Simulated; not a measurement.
# fcc Pd(111) / fcc Ir(111) interface, two mixed layers, 2x2: transmission and 2AR

Wanted: 2AR for the fcc Pd(111) / fcc Ir(111) interface, two mixed layers, 2x2. Experiment: current-perpendicular-to-plane resistances of sputtered multilayers at 4.2 K give 2AR = 1.02 ± 0.06 fΩ m² (J. Bass, CPP magnetoresistance of magnetic multilayers: a critical review, arXiv:1511.07387 (2015), Table 10). Those interfaces are textured, rough and intermixed over some layers.

Method: plane-wave DFT, PBE, PAW files; ballistic transport by layer matching (Landauer), zero bias.

## Step 1: Set-up

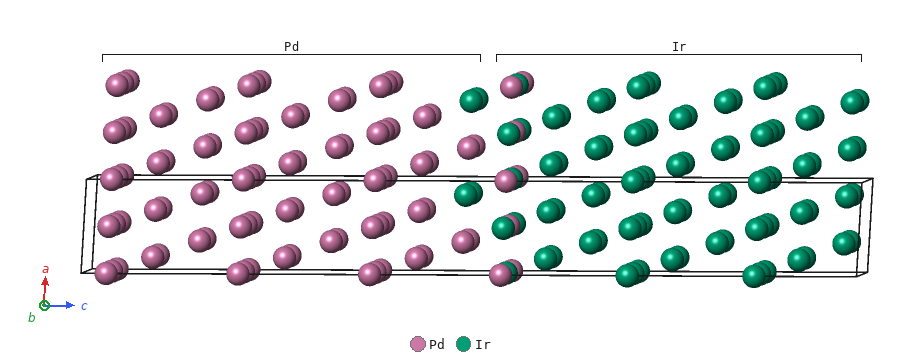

The cell as given, from the side, with the c axis across the page (palladium pink, iridium teal). 2×1×1 cells are drawn. Some periodic images of atoms are drawn too.

The cell holds 72 atoms: 36 Pd and 36 Ir. Cell: a = 5.465 Å, b = 5.465 Å, c = 40.167 Å, α = 90.0°, β = 90.0°, γ = 120.0°. It derives from Pd and Ir. Regions: Pd, 36 atoms (34 Pd and 2 Ir); Ir, 36 atoms (2 Pd and 34 Ir). The structure's axis is c.

## Step 2: Transmission: mixed layers, first draw

Sputtered interfaces are intermixed. The two layers next to the interface are filled half and half at random in a 2×2 cell. Energies from -0.06 to 0.06 eV in steps of 0.04 eV are too few for the program's thermal sum, so it prints no conductance; for a metal the transmission near the Fermi level serves, at a fraction of the cost.

Input file input.yaml:

```yaml
crystal:
  lattice:
    - [5.4653697331, 0.0, 0.0]
    - [-2.7326848666, 4.73314903, 0.0]
    - [0.0, 0.0, 40.1672243682]
  atoms:
    - { symbol: Pd, position: [0.0, 0.0, 0.0248959199] }
    - { symbol: Pd, position: [0.0, 0.5, 0.0248959199] }
    - { symbol: Pd, position: [0.5, 0.0, 0.0248959199] }
    - { symbol: Pd, position: [0.5, 0.5, 0.0248959199] }
    - { symbol: Pd, position: [0.1666666667, 0.3333333333, 0.08153814] }
    - { symbol: Pd, position: [0.1666666667, 0.8333333333, 0.08153814] }
    - { symbol: Pd, position: [0.6666666667, 0.3333333333, 0.08153814] }
    - { symbol: Pd, position: [0.6666666667, 0.8333333333, 0.08153814] }
    - { symbol: Pd, position: [0.3333333333, 0.1666666667, 0.1381803601] }
    - { symbol: Pd, position: [0.3333333333, 0.6666666667, 0.1381803601] }
    - { symbol: Pd, position: [0.8333333333, 0.1666666667, 0.1381803601] }
    - { symbol: Pd, position: [0.8333333333, 0.6666666667, 0.1381803601] }
    - { symbol: Pd, position: [0.0, 0.0, 0.1948225802] }
    - { symbol: Pd, position: [0.0, 0.5, 0.1948225802] }
    - { symbol: Pd, position: [0.5, 0.0, 0.1948225802] }
    - { symbol: Pd, position: [0.5, 0.5, 0.1948225802] }
    - { symbol: Pd, position: [0.1666666667, 0.3333333333, 0.2514648003] }
    - { symbol: Pd, position: [0.1666666667, 0.8333333333, 0.2514648003] }
    - { symbol: Pd, position: [0.6666666667, 0.3333333333, 0.2514648003] }
    - { symbol: Pd, position: [0.6666666667, 0.8333333333, 0.2514648003] }
    - { symbol: Pd, position: [0.3333333333, 0.1666666667, 0.3081070204] }
    - { symbol: Pd, position: [0.3333333333, 0.6666666667, 0.3081070204] }
    - { symbol: Pd, position: [0.8333333333, 0.1666666667, 0.3081070204] }
    - { symbol: Pd, position: [0.8333333333, 0.6666666667, 0.3081070204] }
    - { symbol: Pd, position: [0.0, 0.0, 0.3647492405] }
    - { symbol: Pd, position: [0.0, 0.5, 0.3647492405] }
    - { symbol: Pd, position: [0.5, 0.0, 0.3647492405] }
    - { symbol: Pd, position: [0.5, 0.5, 0.3647492405] }
    - { symbol: Pd, position: [0.1666666667, 0.3333333333, 0.4213914607] }
    - { symbol: Pd, position: [0.1666666667, 0.8333333333, 0.4213914607] }
    - { symbol: Pd, position: [0.6666666667, 0.3333333333, 0.4213914607] }
    - { symbol: Pd, position: [0.6666666667, 0.8333333333, 0.4213914607] }
    - { symbol: Pd, position: [0.3333333333, 0.1666666667, 0.4780336808] }
    - { symbol: Pd, position: [0.3333333333, 0.6666666667, 0.4780336808] }
    - { symbol: Ir, position: [0.8333333333, 0.1666666667, 0.4780336808] }
    - { symbol: Ir, position: [0.8333333333, 0.6666666667, 0.4780336808] }
    - { symbol: Pd, position: [0.0, 0.0, 0.5335892363] }
    - { symbol: Ir, position: [0.0, 0.5, 0.5335892363] }
    - { symbol: Ir, position: [0.5, 0.0, 0.5335892363] }
    - { symbol: Pd, position: [0.5, 0.5, 0.5335892363] }
    - { symbol: Ir, position: [0.1666666667, 0.3333333333, 0.5880581273] }
    - { symbol: Ir, position: [0.1666666667, 0.8333333333, 0.5880581273] }
    - { symbol: Ir, position: [0.6666666667, 0.3333333333, 0.5880581273] }
    - { symbol: Ir, position: [0.6666666667, 0.8333333333, 0.5880581273] }
    - { symbol: Ir, position: [0.3333333333, 0.1666666667, 0.6425270183] }
    - { symbol: Ir, position: [0.3333333333, 0.6666666667, 0.6425270183] }
    - { symbol: Ir, position: [0.8333333333, 0.1666666667, 0.6425270183] }
    - { symbol: Ir, position: [0.8333333333, 0.6666666667, 0.6425270183] }
    - { symbol: Ir, position: [0.0, 0.0, 0.6969959093] }
    - { symbol: Ir, position: [0.0, 0.5, 0.6969959093] }
    - { symbol: Ir, position: [0.5, 0.0, 0.6969959093] }
    - { symbol: Ir, position: [0.5, 0.5, 0.6969959093] }
    - { symbol: Ir, position: [0.1666666667, 0.3333333333, 0.7514648003] }
    - { symbol: Ir, position: [0.1666666667, 0.8333333333, 0.7514648003] }
    - { symbol: Ir, position: [0.6666666667, 0.3333333333, 0.7514648003] }
    - { symbol: Ir, position: [0.6666666667, 0.8333333333, 0.7514648003] }
    - { symbol: Ir, position: [0.3333333333, 0.1666666667, 0.8059336913] }
    - { symbol: Ir, position: [0.3333333333, 0.6666666667, 0.8059336913] }
    - { symbol: Ir, position: [0.8333333333, 0.1666666667, 0.8059336913] }
    - { symbol: Ir, position: [0.8333333333, 0.6666666667, 0.8059336913] }
    - { symbol: Ir, position: [0.0, 0.0, 0.8604025823] }
    - { symbol: Ir, position: [0.0, 0.5, 0.8604025823] }
    - { symbol: Ir, position: [0.5, 0.0, 0.8604025823] }
    - { symbol: Ir, position: [0.5, 0.5, 0.8604025823] }
    - { symbol: Ir, position: [0.1666666667, 0.3333333333, 0.9148714733] }
    - { symbol: Ir, position: [0.1666666667, 0.8333333333, 0.9148714733] }
    - { symbol: Ir, position: [0.6666666667, 0.3333333333, 0.9148714733] }
    - { symbol: Ir, position: [0.6666666667, 0.8333333333, 0.9148714733] }
    - { symbol: Ir, position: [0.3333333333, 0.1666666667, 0.9693403643] }
    - { symbol: Ir, position: [0.3333333333, 0.6666666667, 0.9693403643] }
    - { symbol: Ir, position: [0.8333333333, 0.1666666667, 0.9693403643] }
    - { symbol: Ir, position: [0.8333333333, 0.6666666667, 0.9693403643] }
kpoints:
  mp_grid: { grid: [5, 5, 1] }
hamiltonian:
  xc: pbe
scf:
  occupations: { method: fermi_dirac, width: 0.1 }
output:
  transmission:
    leads: [[12, 16], [52, 56]]
    kmesh: [16, 16]
    e_range: [-0.06, 0.06]
    de: 0.04
  write_potential: true
  write_density: true
  volumetric_format: npy
  elf: true
```

Started as:

```console
> dft run input.yaml --threads 4 --pin off --max-ram 15360MiB --backend cpu --events-out ev --progress --plain --runs-dir out
```

Numbers of over 12 decimals in the logs are rounded to 6 here.

Log:

```text
Engine: dft, aarch64-unknown-linux-gnu
Pseudopotentials: kind: paw
Pseudopotential: Pd, paw, valence charge 18, recommended cutoff 420 eV (normal), Pd.paw
Pseudopotential: Ir, paw, valence charge 17, recommended cutoff 420 eV (normal), Ir.paw
Functional definition: PBE
  parameter kappa = 0.804
  parameter beta = 0.066725
  exchange = pbe_x(kappa = kappa, mu = beta*pi^2/3)
  correlation = pbe_c(beta = beta)
Crystal: 72 atoms, lattice volume = 1039.062 Å³
Basis set: ecut = 420 eV, 20205 PW (Γ)
Bands: 756, of which v1, the nominal top of the filled ones, is band 630 counted from 1 (629 counted from 0)
Symmetry: 1 space group operations
Space group: P1 (ITA 1), of the structure as read, at distance tolerance 1.0e-4 Å
k-points: 13 of 25 (time reversal used)
Non-local potential: Pd, projectors of the file, l = 0: 2, l = 1: 2, l = 2: 2, l = 3: 1
Non-local potential: Ir, projectors of the file, l = 0: 3, l = 1: 2, l = 2: 2, l = 3: 1
PAW form: soft (Blöchl's): semilocal exchange-correlation on the pseudo side does not see the compensation charge
PAW one-centre angular grid: Pd, 590 points (default); XC on 64 Gauss nodes
PAW one-centre angular grid: Ir, 590 points (default); XC on 64 Gauss nodes
Initial density: superposition of atomic densities (neutral atoms: chi_scale 0, normalization atom), corrected by the library's trained network
Initial wavefunctions: pseudopotential atomic-orbital guess
Functional: x = pbe(κ = 0.804, μ = 0.219515), c = pbe(β = 0.066725)
SCF iter   1: F=—  HF=-680695.772238 eV  |F-HF|=—  |Δ(HF+E_count)|=         —  Δρ=3.44e-2  dr2=1.24e3  ethr=1.77e-3  ⟨swp⟩=5.5  Hψ=33062  notcnv=0  defer=686
preconditioner: auto → Kerker (q_TF=auto, 2.817 Å⁻¹)  [metal: Δε(μ)=0.002 eV  Ē_g=7.658 eV  σ=0.100 eV  W_gap=0.00  n_scr=426 (ndim 8)  ℏωp=30.1 eV  f_vac=0.000  D(μ)=68.54/eV (n_scr^D=662)]
SCF iter   2: F=—  HF=-680694.092241 eV  |F-HF|=—  |Δ(HF+E_count)|=    1.68e0  Δρ=1.57e-2  dr2=4.37e2  ethr=1.77e-3  ⟨swp⟩=1.0  Hψ=11310  notcnv=0  defer=713
SCF iter   3: F=—  HF=-680693.255156 eV  |F-HF|=—  |Δ(HF+E_count)|=   8.37e-1  Δρ=3.28e-3  dr2=1.70e1  ethr=1.77e-3  ⟨swp⟩=1.0  Hψ=9002  notcnv=0  defer=713
SCF iter   4: F=—  HF=-680693.153892 eV  |F-HF|=—  |Δ(HF+E_count)|=   1.01e-1  Δρ=1.06e-3  dr2=1.72e0  ethr=1.35e-3  ⟨swp⟩=1.1  Hψ=11311  notcnv=0  defer=725
SCF iter   5: F=—  HF=-680693.141890 eV  |F-HF|=—  |Δ(HF+E_count)|=   1.20e-2  Δρ=3.59e-4  dr2=2.67e-2  ethr=1.37e-4  ⟨swp⟩=1.0  Hψ=9014  notcnv=0  defer=763
SCF iter   6: F=—  HF=-680693.141641 eV  |F-HF|=—  |Δ(HF+E_count)|=   2.50e-4  Δρ=1.55e-4  dr2=9.13e-3  ethr=2.12e-6  ⟨swp⟩=1.0  Hψ=9014  notcnv=0  defer=763
SCF iter   7: F=—  HF=-680693.141632 eV  |F-HF|=—  |Δ(HF+E_count)|=   9.04e-6  Δρ=5.75e-5  dr2=6.18e-4  ethr=7.25e-7  ⟨swp⟩=1.0  Hψ=9014  notcnv=0  defer=763
SCF iter   8: F=—  HF=-680693.141604 eV  |F-HF|=—  |Δ(HF+E_count)|=   2.77e-5  Δρ=1.69e-5  dr2=1.16e-4  ethr=4.91e-8  ⟨swp⟩=1.0  Hψ=9014  notcnv=0  defer=763
SCF iter   9: F=—  HF=-680693.141611 eV  |F-HF|=—  |Δ(HF+E_count)|=   6.81e-6  Δρ=6.17e-6  dr2=5.79e-6  ethr=9.23e-9  ⟨swp⟩=1.0  Hψ=9014  notcnv=0  defer=763
SCF iter  10: F=—  HF=-680693.143790 eV  |F-HF|=—  |Δ(HF+E_count)|=   2.18e-3  Δρ=2.21e-6  dr2=1.87e-6  ethr=4.59e-10  ⟨swp⟩=1.2  Hψ=9077  notcnv=0  defer=763
SCF iter  11: F=—  HF=-680693.143790 eV  |F-HF|=—  |Δ(HF+E_count)|=   1.72e-8  Δρ=7.81e-7  dr2=2.05e-7  ethr=1.48e-10  ⟨swp⟩=1.0  Hψ=9014  notcnv=0  defer=763
SCF iter  12: F=-680693.143790 eV  HF=-680693.143790 eV  |F-HF|=3.54e-8  |Δ(HF+E_count)|=   2.33e-9  Δρ=2.87e-7  dr2=3.55e-8  ethr=7.94e-12  ⟨swp⟩=7.8  Hψ=27318  notcnv=0
SCF 1 converged in 12 iterations: F = -680693.143790 eV  dr2 = 3.55e-8
  greatest PAW one-centre occupation: 1.000 electrons in one spin orbital (limit 2), on the Ir atom at site 46 (counted from 0), in its partial waves of l = 0
transmission: 546 of 5460 steps passed
transmission: 1092 of 5460 steps passed
[...]
transmission: 5460 of 5460 steps passed
SCF converged after 12 iterations
Free energy (F): -680693.143790 eV
Harris-Foulkes:  -680693.143790 eV  (|F-HF|=3.54e-8)
Internal energy: -680690.023310 eV  (E = F + TS)
E sigma→0 (E₀):  -680691.583550 eV
Entropy (-TS):   -3.120480 eV (-43.340 meV/atom)
Fermi energy:    22.834989 eV
--- Per-component energies (eV) ---
  E_band       = -7807.842989
  E_kinetic    = 40949.611777
  E_local      = -101850.651969  (includes V_loc(G=0)·N_el)
  E_nonlocal   = 10430.435155
  E_hartree    = 40656.671042
  E_xc         = -15736.839488
  E_vxc        = -18446.557166  (∫ρ·V_xc dr)
  E_paw        = -467049.866846  (= ΣΔE_a)
  E_vpaw       = -20204.039575  (= ΣTr[D̂ρ^β])
  E_aug_tail   = 0.010103  (compensation charges beyond the density's cutoff)
  E_ewald      = -188089.393083
  E_smearing   = -3.120480  (= −TS)
  E_closure    = 0.000000  (closes the sum)
  Σ components = -680693.143790   (vs F -680693.143790, Δ=0.00e0)
--- Band table (eV; the first three rows and the last of 13) ---
  k-point 0: bands = [... 626 lower, 23.1950, 23.2187, 23.2933, 23.3143, 23.3167, 23.3634, 23.3948, 23.4636, ... 122 higher]
  k-point 1: bands = [... 626 lower, 23.0124, 23.0281, 23.0314, 23.0448, 23.0621, 23.0740, 23.0875, 23.1079, ... 122 higher]
  k-point 2: bands = [... 626 lower, 22.6220, 22.6343, 22.6778, 22.7129, 22.7332, 22.7450, 22.7538, 22.7605, ... 122 higher]
  k-point 12: bands = [... 626 lower, 22.7546, 22.7763, 22.7907, 22.8096, 22.8200, 22.8325, 22.8453, 22.8532, ... 122 higher]
--- Transmission ---
  basis      : 223 plane waves across, 42 finite elements along
  points     : 130, standing for a mesh of 16 x 16
  energies   : 4 from -0.060000 to 0.060000 eV about the Fermi level, 0.040000 eV apart; the leads are filled to 0.000000 eV, and channels, transmission and decay are at -0.020000 eV
  crystal 0  : Pd4, at the sites [12, 16], period 2.2752 Å, over 18.20 Å; its Hamiltonian steps by up to 5.2 meV
    offset         : up to 0.0000 Å between an atom of the period and one for which it stands
    channels       : 4.960938e0 a spin
    conductance    : none, the energies end too early or step too widely for 300 K: set another output.transmission.e_range or a lower de, or, where they end at an eighth of basis.ecutwfc, a higher one
  crystal 1  : Ir4, at the sites [52, 56], period 2.1879 Å, over 17.50 Å; its Hamiltonian steps by up to 9.8 meV
    offset         : up to 0.0000 Å between an atom of the period and one for which it stands
    channels       : 6.367188e0 a spin
    conductance    : none, the energies end too early or step too widely for 300 K: set another output.transmission.e_range or a lower de, or, where they end at an eighth of basis.ecutwfc, a higher one
  junction   : crystal 0 to crystal 1, 9.66 to 29.79 Å
    transmission   : 2.719505e0 a spin
    conductance    : none, the energies end too early or step too widely for 300 K: set another output.transmission.e_range or a lower de, or, where they end at an eighth of basis.ecutwfc, a higher one
```

It took 31 min on 4 threads of Arm Neoverse V2, shared host; peak memory 8 GiB.

This step gave:

* free energy: -680693.1438 eV
* energy at zero smearing: -680691.5836 eV
* Fermi energy: 22.83 eV
* cell area: 25.87 Å²
* transmission per spin nearest the Fermi level: 2.720
* open channels per spin nearest the Fermi level: 4.961
* open channels per spin, upper lead: 6.367
* step of the lead's potential: 5.2 meV
* step of the upper lead's potential: 9.8 meV

Per spin. Transmission, zone mean against energy, zero at the Fermi level:

```tsv
energy (eV)	transmission, zone mean
-0.0600	2.91
-0.0200	2.72
0.0200	2.58
0.0600	2.44
```

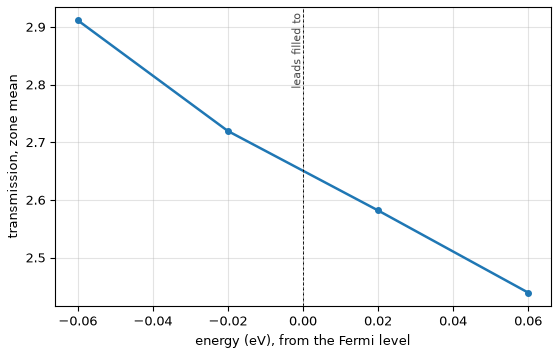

Transmission, zone mean, plotted against energy.

Per spin. Table of open channels, zone mean by energy, zero at the Fermi level:

```tsv
energy (eV)	lead	upper lead
-0.0600	5.72	6.41
-0.0200	4.96	6.37
0.0200	4.53	6.45
0.0600	4.08	6.45
```

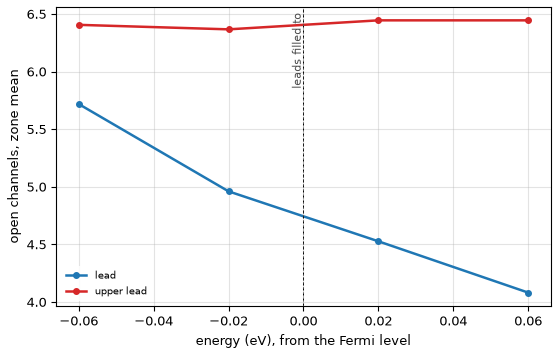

Open channels, zone mean, plotted against energy.

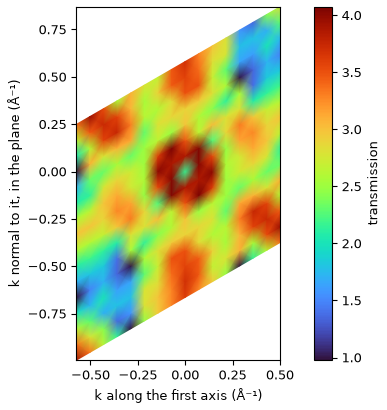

Transmission over k1 and k2. At -0.0200 eV from the Fermi level (the log's summary may quote the solved energy on the other side of it).

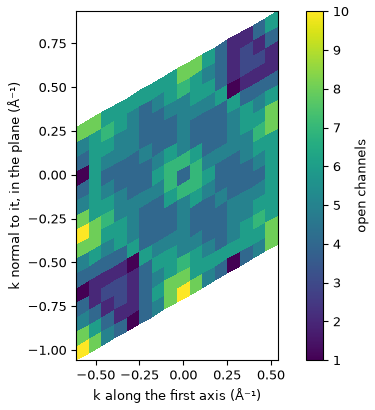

Open channels over k1 and k2. At -0.0200 eV from the Fermi level (the log's summary may quote the solved energy on the other side of it).

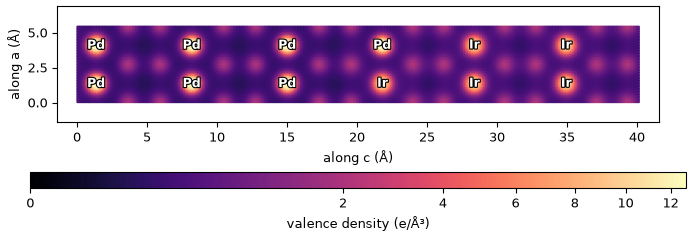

Valence density in the ca plane at fractional y = 0.000, with atoms of Pd and Ir within 0.2 Å of it. It is the smooth field of the valence electrons, not physical close to the nuclei. The map starts off the cell's origin, so that atoms lie inside it. The colour scale is stretched toward low values.

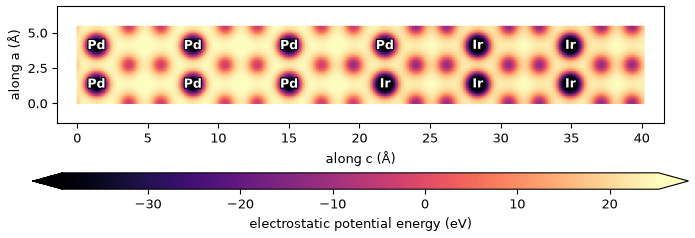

Electrostatic potential energy in the ca plane at fractional y = 0.000, with atoms of Pd and Ir within 0.2 Å of it. With pseudopotentials it is smooth inside the atoms' cores, unlike the true potential. The map starts off the cell's origin, so that atoms lie inside it.

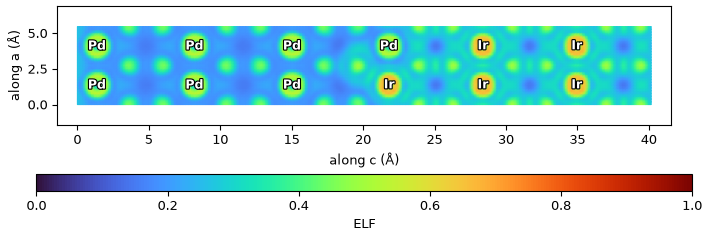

ELF in the ca plane at fractional y = 0.000, with atoms of Pd and Ir within 0.2 Å of it. It is the smooth field of the valence electrons, not physical close to the nuclei. The map starts off the cell's origin, so that atoms lie inside it.

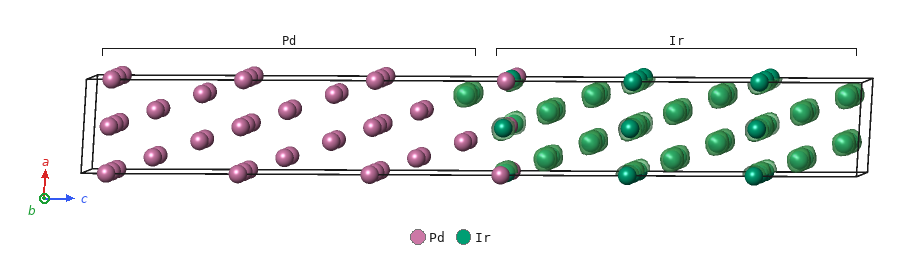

Surface of ELF = 0.62.

Over the solved energies the transmission per spin lies between 2.44 and 2.91, out of 4.82 channels of the lead on average (up to 5.72).

## Step 3: Resistance: mixed layers, first draw

This step: plane-wave DFT, PBE, PAW files; ballistic transport by layer matching (Landauer), zero bias; specific resistance of one interface, 1/T less the mean of the leads' 1/N.

This step gave:

- area resistance: 0.6474 fΩ m²
- T over the leads' mean channel count: 0.4739
- twice the interface resistance (2AR, or 2AR* for magnets): 1.295 fΩ m²

Twice the interface resistance is 1.29 fΩ m² here, against 1.02 measured.

By hand, with T and the leads' channels N averaged over the energies near the Fermi level: RA = A (h/2e²)(1/T − ½[1/N₁ + 1/N₂]) = 25.87×10⁻²⁰ m² × 12 906 Ω × (1/2.663 − ½[1/4.822 + 1/6.416]) = 0.647 fΩ m².

(Continued in part 2 of 2.)

[Logs are printed without paths, hosts, clocks, repeated set-up lines and the standing remarks that a program may print on its own settings, such as how far it seeks lower states.]

[Hosts, paths, dates, database ids (printed as entryN), source tags and the programs' standing remarks are cut or masked in the printed files.]
